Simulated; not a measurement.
# MgO (Periclase, Fm-3m) under biaxial strain in the (001) plane, part 3 of 3

Aim: how do the optical modes of MgO (Periclase, Fm-3m) shift and split under this strain?

DFT PBEsol, scalar-relativistic, plane waves, PAW; PAW set soft_1.

So far, mean high-frequency dielectric constant: step 4 (zone-centre response at rest) 3.25; step 6 (strain 4 %) 3.32.

The database entry behind the starting cell differs from later determinations by our own check (about 0.1 % long), so it need not match the best structure at ambient conditions.

### Step 8. Modes of this member: biaxial strain of -4 % in the (001) plane

The zone-centre modes follow for biaxial strain of -4 % in the (001) plane, with the response to a field.

Contents of input.yaml:

```yaml
crystal:
  lattice:
    - [0.0, 2.0231838848, 2.1652814461]
    - [2.0231838848, 0.0, 2.1652814461]
    - [2.0231838848, 2.0231838848, 0.0]
  atoms:
    - { symbol: O, position: [0.5, 0.5, 0.5] }
    - { symbol: Mg, position: [0.0, 0.0, 0.0] }
kpoints:
  mp_grid: { grid: [12, 12, 12] }
hamiltonian:
  xc: pbesol
  pseudopotentials: { kind: paw, paw: { folder: soft_1 }, xc_functional: pbe }
scf:
  occupations: { method: fixed }
output:
  eigenvalues: true
phonons:
  method: dfpt
  dielectric: true
  rigid_motions: translations
```

Run with:

```
$ dft run input.yaml --threads 4 --pin off --max-ram 10240MiB --backend cpu --events-out ev --progress --plain --runs-dir out
```

Numbers of over 12 decimals in the logs are rounded to 6 here.

The program printed:

```text
[...]
Crystal: 2 atoms, lattice volume = 17.726 Å³
Basis set: ecut = 420 eV, 339 PW (Γ), exchange–correlation on 40×40×40 points (8 copies of the dense FFT grid, shifted against one another)
Bands: 12, of which v1, the nominal top of the filled ones, is band 8 counted from 1 (7 counted from 0)
Symmetry: 16 space group operations
k-points: 476 of 1728 (irreducible under 2 space group operations, time reversal used)
[...]
optical modes at Γ + LO–TO along q̂ = [1.0000, 0.0000, 0.0000]:
      ω (cm⁻¹)  modes    IR ((D/Å)²/amu)
[...]
optical modes at Γ + LO–TO along q̂ = [0.0000, 1.0000, 0.0000]:
      ω (cm⁻¹)  modes    IR ((D/Å)²/amu)
[...]
516.12      1             8.9588
        781.48      1             8.9588
  optical modes at Γ + LO–TO along q̂ = [0.0000, 0.0000, 1.0000]:
      ω (cm⁻¹)  modes    IR ((D/Å)²/amu)
        516.12      2            17.9177
        650.79      1             9.5104
[key lines of the parts left out:]
SCF converged after 8 iterations
Free energy (F): -2475.802219 eV
Fermi energy:    8.658702 eV
```

Run time: 17 s. Hardware: 4 threads of Arm Neoverse V1, shared host; peak memory 0.58 GiB.

This step gave:

```
sum-rule residual before enforcement                    : 2.04e-4 eV/Å²
miss of the charge sum rule                             : 1.09e-5 e
highest optical mode at the zone centre (no LO-TO term) : 516.1 cm⁻¹
lowest optical zone-centre mode                         : 275.4 cm⁻¹
mean high-frequency dielectric constant                 : 3.184
largest Born charge (third of the trace)                : -1.955 e
mean static dielectric constant                         : 10.91
top of the zone-centre spectrum with the field          : 781.5 cm⁻¹
```

Without the LO-TO term. Patterns of degenerate modes are one choice out of their space. The modes at Γ (shares of kinetic energy by element, %):

| mode | frequency (cm⁻¹) | symmetry | O % | Mg % |
| --- | --- | --- | --- | --- |
| 1 | 0.0 | acoustic | 40 | 60 |
| 2 | 0.0 | acoustic | 40 | 60 |
| 3 | 0.0 | acoustic | 40 | 60 |
| 4 | 275.4 | A2u | 60 | 40 |
| 5 | 516.1 | Eu | 60 | 40 |
| 6 | 516.1 | Eu | 60 | 40 |

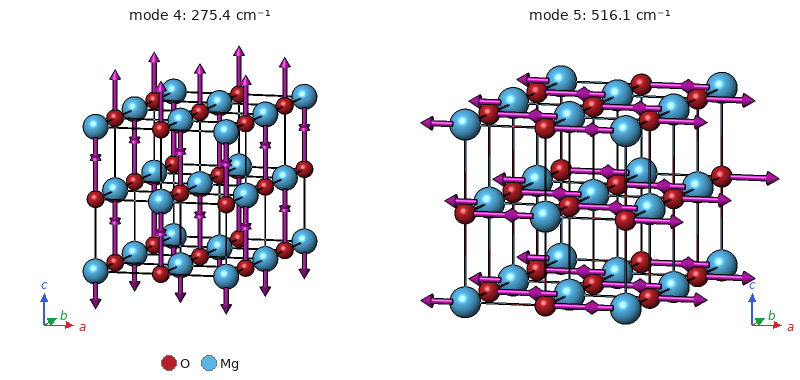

Displacement patterns of modes 4 and 5 at Γ; arrows are exaggerated. 1×2×1 conventional cells are drawn. Some periodic images of atoms are drawn too.

Transverse modes. Infrared lines, with heights relative to the strongest:

| position (cm⁻¹) | label | relative intensity |
| --- | --- | --- |
| 275 | A2u | 53 |
| 516 | Eu | 100 |

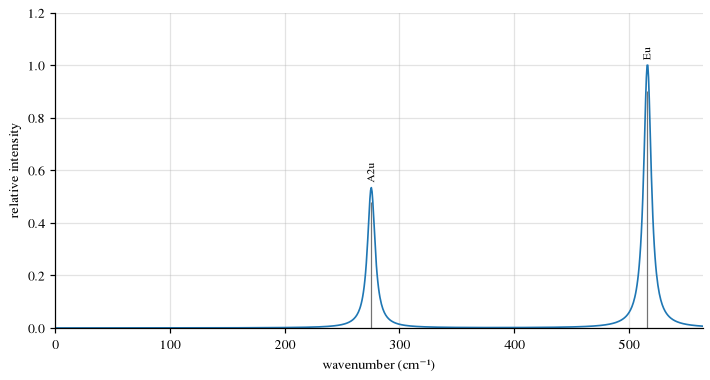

The infrared spectrum, broadened with Lorentzians of width 8 cm⁻¹; bars mark the lines.

Without the LO-TO term the lowest optical mode is real, 275 cm⁻¹, and the highest lies at 516.1 cm⁻¹.

### Step 9. All members side by side

The members are set side by side, also those not shown above.

Stress is positive in compression; energies are extrapolated to zero smearing, and E0 is that at rest; the axis is the normal of the plane; the edges not held and the atoms are relaxed in each cell. State of the crystal along the series:

| strain (%) | in-plane stress (GPa) | free strain along [001] (%) | E - E0 (meV/atom) | gap on mesh (eV) | ε∞ along the axis | ε∞ across the axis, mean | ε0 along the axis | ε0 across the axis, mean | largest Born charge in size, a third of the trace (e) | top mode with the field, highest of q along x, y and z (cm⁻¹) |
| --- | --- | --- | --- | --- | --- | --- | --- | --- | --- | --- |
| -4 | 16.93 | 2.743 | 36.01 | 5.055 | 3.291 | 3.131 | 18.38 | 7.177 | 1.955 | 781.5 |
| -3 | 11.9 | 1.999 | 19.43 | 4.949 | 3.278 | 3.158 | 15.17 | 7.777 | 1.962 | 757.5 |
| -2 | 7.436 | 1.295 | 8.289 | 4.84 | 3.266 | 3.187 | 13.04 | 8.486 | 1.968 | 734.7 |
| -1 | 3.485 | 0.6291 | 1.996 | 4.73 | 3.255 | 3.216 | 11.52 | 9.337 | 1.974 | 713 |
| 0 | -0.00536 | 0 | 0 | 4.62 | 3.245 | 3.245 | 10.37 | 10.38 | 1.98 | 692.2 |
| 1 | -3.072 | -0.6002 | 1.861 | 4.475 | 3.237 | 3.275 | 9.484 | 11.66 | 1.986 | 701.7 |
| 2 | -5.764 | -1.168 | 7.103 | 4.329 | 3.229 | 3.306 | 8.775 | 13.3 | 1.992 | 710.9 |
| 3 | -8.113 | -1.706 | 15.31 | 4.182 | 3.223 | 3.337 | 8.197 | 15.45 | 1.997 | 719.8 |
| 4 | -10.16 | -2.218 | 26.16 | 4.036 | 3.217 | 3.369 | 7.716 | 18.39 | 2.003 | 728.5 |

Without the LO-TO term; optical modes are counted from below at rest and tracked from member to member by their patterns, and modes that stay within 0.3 cm⁻¹ of each other stand once; labels, where given, are those at rest; the edges not held and the atoms are relaxed in each cell. Optical modes along the series:

| strain (%) | optical mode 1 T1u, doublet (cm⁻¹) | optical mode 2 T1u, singlet (cm⁻¹) |
| --- | --- | --- |
| -4 | 516.1 | 275.4 |
| -3 | 482.8 | 307.6 |
| -2 | 450.2 | 336.5 |
| -1 | 418.4 | 362.8 |
| 0 | 387.1 | 387.1 |
| 1 | 356.3 | 409.9 |
| 2 | 325.8 | 431.3 |
| 3 | 295.3 | 451.4 |
| 4 | 264.6 | 470.4 |

Value and slope at zero strain of a cubic (a lower polynomial where under five rows exist) through the rows within 2 % of rest. Slopes at rest:

| mode | frequency (cm⁻¹) | shift per percent of strain (cm⁻¹) | shift per GPa of compressive stress (cm⁻¹) |
| --- | --- | --- | --- |
| optical mode 1 T1u, doublet | 387.2 | -31 | 9.48 |
| optical mode 2 T1u, singlet | 387.2 | 23.5 | -7.18 |

### Step 10. Results

```yaml
members: 9
highest_optical_mode_at_the_zone_centre_no_lo_to_term_at_rest: 387.1 cm⁻¹
biaxial_modulus_in_the_001_plane: 327 GPa
optical_mode_1_t1u_doublet_shift_per_percent: -31.00 cm⁻¹
optical_mode_2_t1u_singlet_shift_per_percent: 23.50 cm⁻¹
```

What this shows: The stress changes by 3.27 GPa for each percent, a biaxial modulus of 327 GPa in the (001) plane. For each percent the free edge responds with -0.61 %. The strain lowers the symmetry: the level at 387.1 cm⁻¹ splits, into 516.1 and 275.4 cm⁻¹ at -4 %. The fastest shift in the table of slopes is -31.0 cm⁻¹ for each percent (optical mode 1 T1u, doublet), or 9.5 cm⁻¹ for each GPa of compressive stress. For small strain, the measured shift of a line that Raman or infrared light can see, divided by its slope, estimates the stress, if the state of stress is of this kind. For infrared-active modes these slopes hold for the transverse lines; longitudinal ones carry the field and shift otherwise. These are harmonic frequencies at zero temperature: anharmonic shifts, linewidths and thermal expansion are left out. The PAW files were made for PBE; the program adapts parts of them to the functional of the run, but their partial waves stay those of PBE, an approximation that was not tested in this session. Only the zone centre was solved, so an instability at another wavevector cannot show here.

[Logs are printed without paths, hosts, clocks, repeated set-up lines and the standing remarks that a program may print on its own settings, such as how far it seeks lower states.]

[Hosts, paths, dates, database ids (printed as entryN), source tags and the programs' standing remarks are cut or masked in the printed files.]
